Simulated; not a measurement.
# The substitutional impurity Sb_C in SiC (F-43m) at charge 0

One charge state (0) of a substitutional impurity in SiC (F-43m), run in a cell of 54 host atoms with 1 C taken out and 1 Sb put in.

Main program and level: unnamed code; plane-wave PAW DFT, r2SCAN; relaxation and single points of a defect supercell.

## (1) Set-up

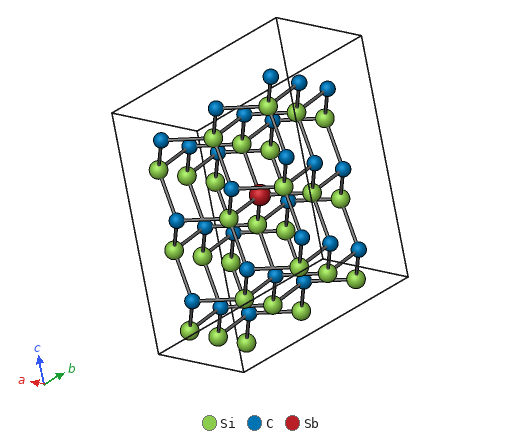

The cell as given, slightly off an axis (silicon green, carbon blue, antimony red).

The cell holds 54 atoms: 27 Si, 26 C and 1 Sb. Cell: a = 9.242 Å, b = 9.242 Å, c = 9.242 Å, α = 60.0°, β = 60.0°, γ = 60.0°. It derives from SiC (space group F-43m). Nearest the centre at fractional (0.417, 0.417, 0.417): Sb28 at 0.00 Å, Si29 at 1.89 Å, Si45 at 1.89 Å, Si33 at 1.89 Å, Si27 at 1.89 Å, C46 at 3.08 Å, C34 at 3.08 Å, C30 at 3.08 Å.

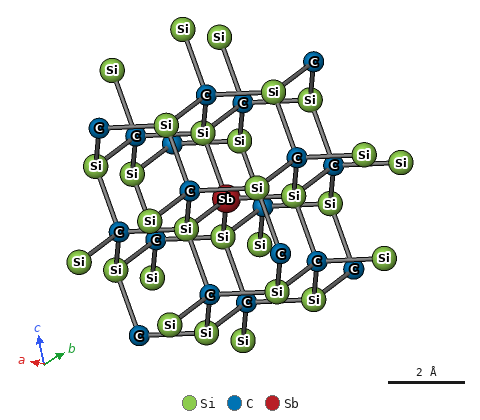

The atoms within 5 Å of the centre.

As a file:

```xyz
54
Lattice="0.0000 6.5348 6.5348 6.5348 0.0000 6.5348 6.5348 6.5348 0.0000" Properties=species:S:1:pos:R:3 pbc="T T T"
Si    0.0000    0.0000    0.0000
C     1.0891    1.0891    1.0891
Si    2.1783    2.1783    0.0000
C     3.2674    3.2674    1.0891
Si    4.3566    4.3566    0.0000
C     5.4457    5.4457    1.0891
Si    2.1783    0.0000    2.1783
C     3.2674    1.0891    3.2674
Si    4.3566    2.1783    2.1783
C     5.4457    3.2674    3.2674
Si    6.5348    4.3566    2.1783
C     7.6240    5.4457    3.2674
Si    4.3566    0.0000    4.3566
C     5.4457    1.0891    5.4457
Si    6.5348    2.1783    4.3566
C     7.6240    3.2674    5.4457
Si    8.7131    4.3566    4.3566
C     9.8023    5.4457    5.4457
Si    0.0000    2.1783    2.1783
C     1.0891    3.2674    3.2674
Si    2.1783    4.3566    2.1783
C     3.2674    5.4457    3.2674
Si    4.3566    6.5348    2.1783
C     5.4457    7.6240    3.2674
Si    2.1783    2.1783    4.3566
C     3.2674    3.2674    5.4457
Si    4.3566    4.3566    4.3566
Sb    5.4457    5.4457    5.4457
Si    6.5348    6.5348    4.3566
C     7.6240    7.6240    5.4457
Si    4.3566    2.1783    6.5348
C     5.4457    3.2674    7.6240
Si    6.5348    4.3566    6.5348
C     7.6240    5.4457    7.6240
Si    8.7131    6.5348    6.5348
C     9.8023    7.6240    7.6240
Si    0.0000    4.3566    4.3566
C     1.0891    5.4457    5.4457
Si    2.1783    6.5348    4.3566
C     3.2674    7.6240    5.4457
Si    4.3566    8.7131    4.3566
C     5.4457    9.8023    5.4457
Si    2.1783    4.3566    6.5348
C     3.2674    5.4457    7.6240
Si    4.3566    6.5348    6.5348
C     5.4457    7.6240    7.6240
Si    6.5348    8.7131    6.5348
C     7.6240    9.8023    7.6240
Si    4.3566    4.3566    8.7131
C     5.4457    5.4457    9.8023
Si    6.5348    6.5348    8.7131
C     7.6240    7.6240    9.8023
Si    8.7131    8.7131    8.7131
C     9.8023    9.8023    9.8023
```

Known beforehand: the electronic dielectric constant, 7.01, and the static one, 10.34, computed on the host (DFPT, PBEsol, on the LDA cell), and a cell off the functional's own equilibrium shifts the ionic part.

The cell's shortest repeat is 9.2 Å.

The run is spin-polarised, with the moment locked to 1 μB.

## (2) Relaxing the atoms, r2SCAN

Each atom starts 0.05 Å or so off its site in a random direction: a symmetric start keeps its symmetry, and would miss off-centre moves and Jahn–Teller distortions. Forces are taken on a 2×2×2 shifted mesh. The electron count is odd, so at least one spin is unpaired; this run locks the moment at 1 μB.

q0_M1.relax/input.yaml

```yaml
crystal:
  lattice:
    - [0.0, 2.17828075, 2.17828075]
    - [2.17828075, 0.0, 2.17828075]
    - [2.17828075, 2.17828075, 0.0]
  atoms:
    - { symbol: Si, position: [0.0, 0.0, 0.0] }
    - { symbol: C, position: [0.25, 0.25, 0.25] }
  supercell: [3, 3, 3]
  defects: [{ substitution: { at: 27, symbol: Sb } }]
basis:
  ecutwfc: 500
  xc_grid: 2
hamiltonian:
  xc: r2scan
kpoints:
  mp_grid: { grid: [2, 2, 2], shift: [0.5, 0.5, 0.5] }
magnetization:
  spin_polarized: true
  initial_magnetization: 1
  spin_locking: { lock_magnetization: hard }
scf:
  occupations: { method: fixed }
  max_iter: 80
output:
  forces: true
  charged_corrections: { epsilon: 7.01, static_epsilon: 10.34 }
relax:
  f_tol: 0.02
  max_steps: 80
  random_displacement: { amplitude: 0.05, seed: 2904 }
checkpoint:
  write: "../q0_M1.relax.run"
  compress: false
  write_wavefunctions: true
  write_every: 100000
```

On the command line:

```bash
dft run input.yaml --threads 4 --pin off --max-ram 7536MiB --backend cpu --events-out ev --progress --plain --runs-dir out
```

Numbers of over 12 decimals in the logs are rounded to 6 here.

Log:

```text
[... repeated set-up lines and file paths are left out, and long positions are rounded to six places ...]
Warning: This run holds its total moment fixed (magnetization.spin_locking.lock_magnetization: hard) and mixes its density by anderson or broyden (scf.mixing.algorithm, typed or taken by auto). [...]
Engine: dft, aarch64-unknown-linux-gnu
Pseudopotentials: kind: paw
Pseudopotential: Si, paw, valence charge 4, recommended cutoff 500 eV (meta_gga), Si.paw
Pseudopotential: C, paw, valence charge 4, recommended cutoff 500 eV (meta_gga), C.paw
Pseudopotential: Sb, paw, valence charge 15, recommended cutoff 500 eV (meta_gga), Sb.paw
Functional definition: r2SCAN
  parameter k0 = 0.174
  parameter k1 = 0.065
  parameter a1 = 4.9479
  exchange = r2scan_x(k0 = k0, k1 = k1, a1 = a1)
  correlation = r2scan_c
Crystal: 54 atoms, lattice volume = 558.130 Å³
Basis set: ecut = 500 eV, 14163 PW (Γ), exchange–correlation on 144×144×144 points (8 copies of the dense FFT grid, shifted against one another)
Bands: 168, of which v1, the nominal top of the filled ones, is band 114 counted from 1 (113 counted from 0)
Symmetry: 1 space group operations
k-points: 4 of 8 (time reversal used)
Non-local potential: Si, projectors of the file, l = 0: 2, l = 1: 2, l = 2: 2
Non-local potential: C, projectors of the file, l = 0: 2, l = 1: 2, l = 2: 1
Non-local potential: Sb, projectors of the file, l = 0: 2, l = 1: 2, l = 2: 2, l = 3: 2
PAW form: soft (Blöchl's): semilocal exchange-correlation on the pseudo side does not see the compensation charge
PAW frozen core: Si, regenerated for the run's functional (the file was generated under x = pbe(κ = 0.804, μ = 0.219515), c = pbe(β = 0.066725))
PAW frozen core: C, regenerated for the run's functional (the file was generated under x = pbe(κ = 0.804, μ = 0.219515), c = pbe(β = 0.066725))
PAW frozen core: Sb, regenerated for the run's functional (the file was generated under x = pbe(κ = 0.804, μ = 0.219515), c = pbe(β = 0.066725))
PAW one-centre angular grid: Si, 302 points (default); XC on 160 Gauss nodes
PAW one-centre angular grid: C, 302 points (default); XC on 239 of its mesh's 2573 points in the sphere
PAW one-centre angular grid: Sb, 590 points (default); XC on 160 Gauss nodes
Initial density: superposition of atomic densities (chi_scale 0.1, normalization cell)
Starting moments: Σ|m| = 1 μB on 54 of 54 sites
Initial wavefunctions: pseudopotential atomic-orbital guess
Functional: x = r2scan, c = r2scan; τ floored in thin density (d = 2e-4 eV/Å³)
SCF iter   1: F=—  HF=-30321.447431 eV  |F-HF|=—  |Δ(HF+E_count)|=         —  Δρ=7.25e-2 (↑7.14e-2 ↓7.25e-2)  dr2=1.43e2  dr2_τ=3.90e0  dr2_m=5.90e-3  M=1.000 μB ∫|m|=1.000 μB  β_m=1.20  ethr=3.10e-3  ⟨swp⟩=5.0  Hψ=4630  notcnv=0  defer=416
preconditioner: auto → Resta (q_TF=auto, 2.348 Å⁻¹)  ε∞=3.9  [insulator: Δε(μ)=0.138 eV  Ē_g=13.646 eV  n_scr=112 (ndim 8)  ℏωp=23.2 eV  f_vac=0.000  ε∞_Penn≈3.9]
spin=Collinear: Resta preconditioning applied to the charge; magnetization (m = ρ↑ − ρ↓) channel mixes plain (no charge-response kernel on spin).
SCF iter   2: F=—  HF=-30295.562621 eV  |F-HF|=—  |Δ(HF+E_count)|=    2.59e1  Δρ=4.19e-2 (↑4.18e-2 ↓4.19e-2)  dr2=4.70e1  dr2_τ=3.24e-1  dr2_m=1.70e-4  M=1.000 μB ∫|m|=1.026 μB  β_m=1.20  ethr=3.10e-3  ⟨swp⟩=3.0  Hψ=2335  notcnv=0  defer=418  κ⁻¹=1.0e0(r=1)
SCF iter   3: F=—  HF=-30286.935065 eV  |F-HF|=—  |Δ(HF+E_count)|=    8.63e0  Δρ=1.60e-2 (↑1.60e-2 ↓1.59e-2)  dr2=4.15e0  dr2_τ=1.66e-2  dr2_m=9.06e-5  M=1.000 μB ∫|m|=1.067 μB  β_m=1.20  ethr=3.10e-3  ⟨swp⟩=3.0  Hψ=2105  notcnv=0  defer=418  κ⁻¹=7.4e-2(r=2)
SCF iter   4: F=—  HF=-30287.297034 eV  |F-HF|=—  |Δ(HF+E_count)|=   3.62e-1  Δρ=1.05e-2 (↑1.05e-2 ↓1.05e-2)  dr2=1.45e0  dr2_τ=7.80e-3  dr2_m=2.24e-5  M=1.000 μB ∫|m|=1.064 μB  β_m=1.20  ethr=1.83e-3  ⟨swp⟩=2.8  Hψ=2111  notcnv=0  defer=418  κ⁻¹=3.3e-3(r=3)
SCF iter   5: F=—  HF=-30287.543925 eV  |F-HF|=—  |Δ(HF+E_count)|=   2.47e-1  Δρ=1.19e-3 (↑1.19e-3 ↓1.19e-3)  dr2=2.64e-2  dr2_τ=4.29e-4  dr2_m=7.75e-5  M=1.000 μB ∫|m|=1.050 μB  β_m=1.20  ethr=6.38e-4  ⟨swp⟩=3.0  Hψ=1844  notcnv=0  defer=418  κ⁻¹=6.0e-5(r=4)
SCF iter   6: F=—  HF=-30287.540063 eV  |F-HF|=—  |Δ(HF+E_count)|=   3.86e-3  Δρ=7.45e-4 (↑7.45e-4 ↓7.45e-4)  dr2=1.01e-2  dr2_τ=6.59e-5  dr2_m=8.57e-6  M=1.000 μB ∫|m|=1.052 μB  β_m=1.20  ethr=1.16e-5  ⟨swp⟩=2.9  Hψ=1818  notcnv=0  defer=420  κ⁻¹=5.6e-5(r=5)
SCF iter   7: F=—  HF=-30287.540354 eV  |F-HF|=—  |Δ(HF+E_count)|=   2.91e-4  Δρ=2.89e-4 (↑2.89e-4 ↓2.77e-4)  dr2=1.27e-3  dr2_τ=9.28e-6  dr2_m=6.66e-6  M=1.000 μB ∫|m|=1.054 μB  β_m=1.20  ethr=4.45e-6  ⟨swp⟩=3.0  Hψ=1898  notcnv=0  defer=420  κ⁻¹=3.6e-6(r=6)
SCF iter   8: F=—  HF=-30287.540262 eV  |F-HF|=—  |Δ(HF+E_count)|=   9.17e-5  Δρ=1.90e-4 (↑1.81e-4 ↓1.90e-4)  dr2=5.02e-4  dr2_τ=3.05e-6  dr2_m=4.91e-6  M=1.000 μB ∫|m|=1.053 μB  β_m=1.20  ethr=5.58e-7  ⟨swp⟩=1.0  Hψ=1344  notcnv=0  defer=413  κ⁻¹=2.8e-6(r=7)
SCF iter   9: F=—  HF=-30287.540475 eV  |F-HF|=—  |Δ(HF+E_count)|=   2.13e-4  Δρ=3.87e-5 (↑3.08e-5 ↓3.87e-5)  dr2=2.16e-5  dr2_τ=1.21e-7  dr2_m=6.84e-7  M=1.000 μB ∫|m|=1.053 μB  β_m=1.20  ethr=2.21e-7  ⟨swp⟩=2.0  Hψ=1846  notcnv=0  defer=420  κ⁻¹=3.3e-7(r=8)
SCF iter  10: F=—  HF=-30287.540479 eV  |F-HF|=—  |Δ(HF+E_count)|=   3.85e-6  Δρ=2.03e-5 (↑2.03e-5 ↓1.95e-5)  dr2=7.06e-6  dr2_τ=3.51e-8  dr2_m=2.31e-8  M=1.000 μB ∫|m|=1.053 μB  β_m=1.20  ethr=4.41e-9  ⟨swp⟩=3.4  Hψ=3195  notcnv=0  κ⁻¹=8.6e-8(r=8)
SCF iter  11: F=-30287.540469 eV  HF=-30287.540470 eV  |F-HF|=5.18e-7  |Δ(HF+E_count)|=   8.76e-6  Δρ=7.88e-6 (↑7.52e-6 ↓7.88e-6)  dr2=8.49e-7  dr2_τ=6.95e-9  dr2_m=1.32e-8  M=1.000 μB ∫|m|=1.053 μB  ethr=3.11e-9  ⟨swp⟩=4.0  Hψ=3200  notcnv=0
SCF 1 converged in 11 iterations: F = -30287.540469 eV  dr2 = 8.49e-7
  greatest PAW one-centre occupation: 1.002 electrons in one spin orbital (limit 2), on the Sb atom at site 27 (counted from 0), in its partial waves of l = 2
relax step   1: F+E_penalty+E_count = -30287.54046942 eV  Δ(F+E_penalty+E_count) = +0.000e0 eV  max|allowed force component| = 1.758e1 eV/Å  Δτ_max = 0.0000 Å  (11 SCF iters, dr2 threshold 1.00e-5 eV, accepted)
[... the SCF cycles and remarks between the steps are left out from here to the last step ...]
relax step   2: F+E_penalty+E_count = -30299.40454093 eV  Δ(F+E_penalty+E_count) = -1.186e1 eV  max|allowed force component| = 7.243e0 eV/Å  Δτ_max = 0.1949 Å  (8 SCF iters, dr2 threshold 1.00e-4 eV, accepted)
relax step   3: F+E_penalty+E_count = -30304.57388310 eV  Δ(F+E_penalty+E_count) = -5.169e0 eV  max|allowed force component| = 1.296e0 eV/Å  Δτ_max = 0.2000 Å  (8 SCF iters, dr2 threshold 1.00e-4 eV, accepted)
relax step   4: F+E_penalty+E_count = -30304.60008853 eV  Δ(F+E_penalty+E_count) = -2.621e-2 eV  max|allowed force component| = 1.356e0 eV/Å  Δτ_max = 0.2000 Å  (8 SCF iters, dr2 threshold 1.00e-4 eV, accepted)
relax step   5: F+E_penalty+E_count = -30304.85327538 eV  Δ(F+E_penalty+E_count) = -2.532e-1 eV  max|allowed force component| = 1.622e-1 eV/Å  Δτ_max = 0.1517 Å  (7 SCF iters, dr2 threshold 1.00e-4 eV, accepted)
relax step   6: F+E_penalty+E_count = -30304.82913904 eV  Δ(F+E_penalty+E_count) = +2.414e-2 eV  max|allowed force component| = 2.610e-1 eV/Å  Δτ_max = 0.0476 Å  (9 SCF iters, dr2 threshold 1.64e-6 eV, rejected (line search))
relax step   7: F+E_penalty+E_count = -30304.85769072 eV  Δ(F+E_penalty+E_count) = -4.415e-3 eV  max|allowed force component| = 2.495e-2 eV/Å  Δτ_max = 0.0190 Å  (11 SCF iters, accepted)
SCF iter   1: F=—  HF=-30304.858069 eV  |F-HF|=—  |Δ(HF+E_count)|=         —  Δρ=6.30e-5 (↑6.27e-5 ↓6.30e-5)  dr2=9.80e-5  dr2_τ=2.28e-5  dr2_m=2.76e-7  M=1.000 μB ∫|m|=1.063 μB  β_m=1.20  ethr=3.96e-7  ⟨swp⟩=4.0  Hψ=2613  notcnv=0  defer=419
SCF iter   2: F=—  HF=-30304.857831 eV  |F-HF|=—  |Δ(HF+E_count)|=   2.39e-4  Δρ=4.49e-5 (↑4.49e-5 ↓4.47e-5)  dr2=4.82e-5  dr2_τ=6.63e-8  dr2_m=2.40e-8  M=1.000 μB ∫|m|=1.063 μB  β_m=1.20  ethr=4.32e-8  ⟨swp⟩=1.5  Hψ=1412  notcnv=0  defer=386  κ⁻¹=1.0e0(r=1)
SCF iter   3: F=—  HF=-30304.857822 eV  |F-HF|=—  |Δ(HF+E_count)|=   9.42e-6  Δρ=2.05e-5 (↑2.03e-5 ↓2.05e-5)  dr2=9.91e-6  dr2_τ=2.05e-8  dr2_m=3.81e-9  M=1.000 μB ∫|m|=1.063 μB  β_m=1.20  ethr=2.12e-8  ⟨swp⟩=2.8  Hψ=1686  notcnv=0  defer=386  κ⁻¹=2.5e-1(r=2)
SCF iter   4: F=—  HF=-30304.857820 eV  |F-HF|=—  |Δ(HF+E_count)|=   1.24e-6  Δρ=7.49e-6 (↑7.25e-6 ↓7.49e-6)  dr2=1.70e-6  dr2_τ=3.95e-9  dr2_m=2.72e-9  M=1.000 μB ∫|m|=1.063 μB  β_m=1.20  ethr=4.37e-9  ⟨swp⟩=2.2  Hψ=1553  notcnv=0  defer=386  κ⁻¹=7.1e-3(r=3)
SCF iter   5: F=—  HF=-30304.857820 eV  |F-HF|=—  |Δ(HF+E_count)|=   7.20e-8  Δρ=2.78e-6 (↑2.70e-6 ↓2.78e-6)  dr2=1.27e-7  dr2_τ=6.06e-10  dr2_m=2.56e-9  M=1.000 μB ∫|m|=1.063 μB  β_m=1.20  ethr=7.50e-10  ⟨swp⟩=2.0  Hψ=1669  notcnv=0  defer=386  κ⁻¹=5.2e-4(r=4)
SCF iter   6: F=—  HF=-30304.857820 eV  |F-HF|=—  |Δ(HF+E_count)|=   3.53e-8  Δρ=1.65e-6 (↑1.65e-6 ↓1.64e-6)  dr2=4.59e-8  dr2_τ=2.03e-10  dr2_m=2.44e-10  M=1.000 μB ∫|m|=1.063 μB  β_m=1.20  ethr=4.41e-11  ⟨swp⟩=3.5  Hψ=3216  notcnv=0  κ⁻¹=3.3e-4(r=5)
SCF iter   7: F=-30304.857820 eV  HF=-30304.857820 eV  |F-HF|=1.94e-9  |Δ(HF+E_count)|=   1.21e-8  Δρ=6.15e-7 (↑6.01e-7 ↓6.15e-7)  dr2=6.92e-9  dr2_τ=2.88e-11  dr2_m=1.30e-10  M=1.000 μB ∫|m|=1.063 μB  ethr=2.02e-11  ⟨swp⟩=3.1  Hψ=2967  notcnv=0
SCF 8 converged in 7 iterations: F = -30304.857820 eV  dr2 = 6.92e-9
relax step   8: F+E_penalty+E_count = -30304.85782039 eV  Δ(F+E_penalty+E_count) = -1.297e-4 eV  max|allowed force component| = 8.889e-3 eV/Å  Δτ_max = 0.0012 Å  (7 SCF iters, accepted)
NSCF: frozen V_eff on 4 k-points
the band table was solved once a step of the walk had ended and its energy, with any forces and stress, was formed, with the checks that follow a solve (7456 applications of the Hamiltonian). They found nothing against the state; [...]
iter 1 solved again at ethr=3.05e-12 eV; its pass at ethr=3.10e-3 eV (dr2=6.93e-9 eV) is discarded
SCF iter   1: F=—  HF=-30304.857820 eV  |F-HF|=—  |Δ(HF+E_count)|=         —  Δρ=6.15e-7 (↑6.02e-7 ↓6.15e-7)  dr2=6.92e-9  dr2_τ=2.87e-11  dr2_m=1.29e-10  M=1.000 μB ∫|m|=1.063 μB  β_m=1.20  ethr=3.05e-12  ⟨swp⟩=2.1  Hψ=4617  notcnv=0
SCF iter   2: F=-30304.857820 eV  HF=-30304.857820 eV  |F-HF|=1.37e-9  |Δ(HF+E_count)|=   1.50e-9  Δρ=4.48e-7 (↑4.38e-7 ↓4.48e-7)  dr2=3.69e-9  dr2_τ=1.43e-11  dr2_m=7.80e-12  M=1.000 μB ∫|m|=1.063 μB  ethr=3.05e-12  ⟨swp⟩=2.0  Hψ=2244  notcnv=0
SCF 9 converged in 2 iterations: F = -30304.857820 eV  dr2 = 3.69e-9
NSCF: frozen V_eff on 4 k-points
the band table was solved once a step of the walk had ended and its energy, with any forces and stress, was formed, with the checks that follow a solve (4798 applications of the Hamiltonian). They found nothing against the state; [...]
SCF converged after 2 iterations
Stability not checked: this state was not tested for a lower state beside it, because the mixer in use, unlike msr1, does not test its closes by its own steps (another_mixer; see scf.mixing.algorithm and scf.lower_state_search)
Magnetization: 1.0000 μB (114.0000 up, 113.0000 down)
Absolute magnetization: 1.0649 μB (∫|ρ↑−ρ↓|, with the PAW one-centre terms)
Spin contamination: 0.0031 ħ² per cell (⟨S²⟩ above its minimum at these occupations)
Per-site moments (μB) at R_I (Å): [(0.0034807, 0.778012), (0.00528135, 0.778709), (0.00409337, 0.758672), [... 51 left out ...]
Free energy (F): -30304.857820 eV
Harris-Foulkes:  -30304.857820 eV  (|F-HF|=1.37e-9)
Internal energy: -30304.857820 eV  (E = F + TS)
E sigma→0 (E₀):  -30304.857820 eV
Fermi energy:    12.009850 (↑ 12.072938, ↓ 10.470882) eV
--- Per-component energies (eV) ---
  E_band       = 618.694831
  E_kinetic    = 3831.952487
  E_local      = -4460.861576  (includes V_loc(G=0)·N_el)
  E_nonlocal   = 1709.443816
  E_hartree    = 1698.919077
  E_xc         = -2830.652661
  E_vxc        = -3260.844134  (∫ρ·V_xc dr)
  E_paw        = -21253.934923  (= ΣΔE_a)
  E_vpaw       = -753.897191  (= ΣTr[D̂ρ^β])
  E_aug_tail   = 0.000220  (compensation charges beyond the density's cutoff)
  E_vtau       = 155.063165  (kinetic-family band-sum trace: ∫τ·v_τ [+ j·A + Jᵃ·Aᵃ] dr)
  E_ewald      = -8997.522490
  E_core_change = -2.201771  (= ΣΔE_core)
  E_smearing   = -0.000000  (= −TS)
  E_closure    = -0.000000  (closes the sum)
  Σ components = -30304.857820   (vs F -30304.857820, Δ=0.00e0)
--- Forces (eV/Å), atoms counted from 1 ---
  atom   1  Si    -0.00092119     0.00107737    -0.00086860
  atom   2  C     -0.00009228    -0.00146022     0.00027361
  [... 23 atoms left out ...]
  atom  26  C      0.00018336     0.00073846     0.00012270
  atom  27  Si     0.00535157     0.00083740     0.00587855
  atom  28  Sb    -0.00372242    -0.00883098     0.00111740
  atom  29  Si     0.00361379     0.00090560     0.00096090
  atom  30  C     -0.00197005    -0.00143611     0.00152794
  [... 1 atom left out ...]
  atom  32  C     -0.00170442    -0.00056613    -0.00037457
  atom  33  Si     0.00176517    -0.00085680     0.00275638
  atom  34  C     -0.00185867    -0.00151258    -0.00166696
  [... 10 atoms left out ...]
  atom  45  Si    -0.00013517    -0.00077189     0.00459640
  atom  46  C      0.00094137    -0.00135479    -0.00121312
  [... 8 atoms left out ...]
  max |Σ_I F_I| component: 2.21e-3 eV/Å
--- Band table (eV; the first three rows and the last of 8) ---
  k-point 0 ↑: bands = ["-18.1036", "-18.1036", "-18.1004", "-18.0133", [... 160 left out ...] "18.5937", "18.6031", "18.8449", "18.8450"]
  k-point 1 ↑: bands = ["-18.1036", "-18.1036", "-18.1004", "-18.0133", [... 160 left out ...] "18.5653", "18.6388", "18.6634", "18.7335"]
  [... further k-points left out ...]
--- Relaxed structure (8 steps of the walk, 7 accepted, 0 SCFs on fresh bases) ---
  F+E_penalty+E_count = -30304.85782039 eV   max|allowed force component| = 8.889e-3 eV/Å
  atoms:
    - { symbol: Si, position: [0.000469, -0.000874, 0.000239] }
    - { symbol: C, position: [0.083867, 0.082503, 0.083639] }
    [... 23 atoms left out ...]
    - { symbol: C, position: [0.418357, 0.416999, 0.075449] }
    - { symbol: Si, position: [0.315425, 0.314047, 0.315191] }
    - { symbol: Sb, position: [0.416410, 0.414997, 0.416231] }
    - { symbol: Si, position: [0.316708, 0.315349, 0.718563] }
    - { symbol: C, position: [0.417982, 0.416628, 0.756151] }
    [... 1 atom left out ...]
    - { symbol: C, position: [0.417992, 0.755077, 0.076264] }
    - { symbol: Si, position: [0.316733, 0.717358, 0.316504] }
    - { symbol: C, position: [0.417991, 0.755009, 0.417763] }
    [... 10 atoms left out ...]
    - { symbol: Si, position: [0.718758, 0.315359, 0.316497] }
    - { symbol: C, position: [0.756379, 0.416626, 0.417756] }
    [... 8 atoms left out ...]
```

Wall time 8.3 min (4 threads of Arm Neoverse V1, shared host); peak memory 3.3 GiB; 33 min of CPU time.

(Part 1 of 2 ends here.)

[Logs are printed without paths, hosts, clocks, repeated set-up lines and the standing remarks that a program may print on its own settings, such as how far it seeks lower states.]

[Hosts, paths, dates, database ids (printed as entryN), source tags and the programs' standing remarks are cut or masked in the printed files.]

[A defect's name tells the site on which it was built; relaxed atoms can leave that site.]

[For some hosts the program warned that the k-mesh of the response run may be too coarse for force constants and the static dielectric constant; such warnings are not shown here.]
